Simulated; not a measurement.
```
Th Au
1.0
     7.05924    0.00000    0.00000
     0.00000    7.05924    0.00000
     0.00000    0.00000    6.44368
Th Au
8 4
Direct
  0.67158 0.17158 0.00000
  0.17158 0.67158 0.50000
  0.32842 0.17158 0.50000
  0.82842 0.67158 0.00000
  0.32842 0.82842 0.00000
  0.82842 0.32842 0.50000
  0.17158 0.32842 0.00000
  0.67158 0.82842 0.50000
  0.00000 0.00000 0.75000
  0.50000 0.50000 0.25000
  0.00000 0.00000 0.25000
  0.50000 0.50000 0.75000
```

Space group I4/mcm; changed on purpose from its base cell (shift of Th1 along [1 1 0], its symmetry partners moved alike: +0.150 A in the relaxed cell; c/a of the conventional cell at fixed volume 0.9128); not relaxed (largest force 0.9 eV/Å); computed pressure about 4 GPa in this cell.

Method: DFT PBEsol, scalar-relativistic, plane waves, PAW.

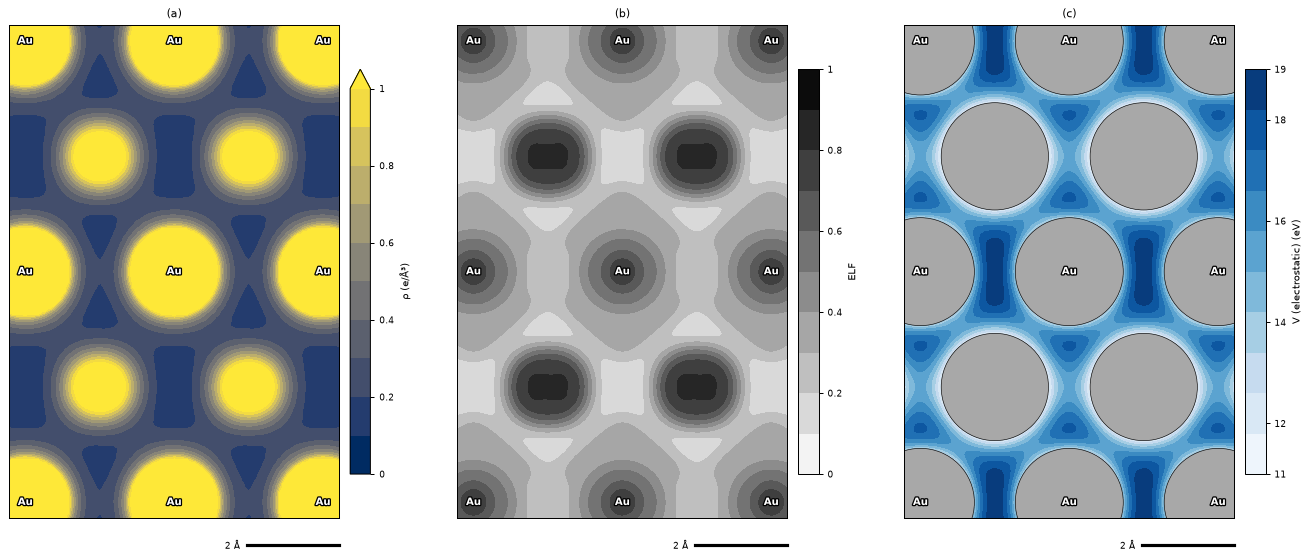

Th2Au. (a) valence pseudo-density; (b) ELF; (c) electrostatic potential (local pseudopotential plus Hartree) felt by an electron on the (11̄0) plane of the conventional cell. Grey discs cover the atomic cores in the potential map.

The density is the valence pseudo-density of a PAW calculation; it isn't the true density close to the nuclei.

Question: Describe what can be read from this map.

Answer: Atoms in the plane: Au. Atoms just off the plane (Th, 0.8 Å away) can leave unmarked features too. Au–Au (3.22 Å): ρ at the midpoint is about 0.2 e/Å³; the ELF is about 0.20 at the midpoint: no shared electron pair shows on this line. Between the atoms the lowest density in this plane is 0.13 e/Å³. The features right at Au lie inside the PAW spheres, where the map follows smoothed inner orbitals and isn't to be read closely. Outside the cores the potential energy rises away from the atoms and is highest about 1.6 Å from the nearest atoms; its zero is arbitrary.

Question: Does the calculation give a band gap?

Answer: It is gapless in this calculation (a metal or semimetal).

Timing: the PBEsol single point behind this (6 atoms in its input) took 20 s of wall time on 4 threads of Arm Neoverse V1, with a peak memory of 0.95 GiB. Launch command: `dft run input.yaml --threads 4 --pin off --max-ram 10240MiB --backend cpu --events-out ev --progress --plain --runs-dir out`. The host was shared, so the time is rough. The program was a development build.
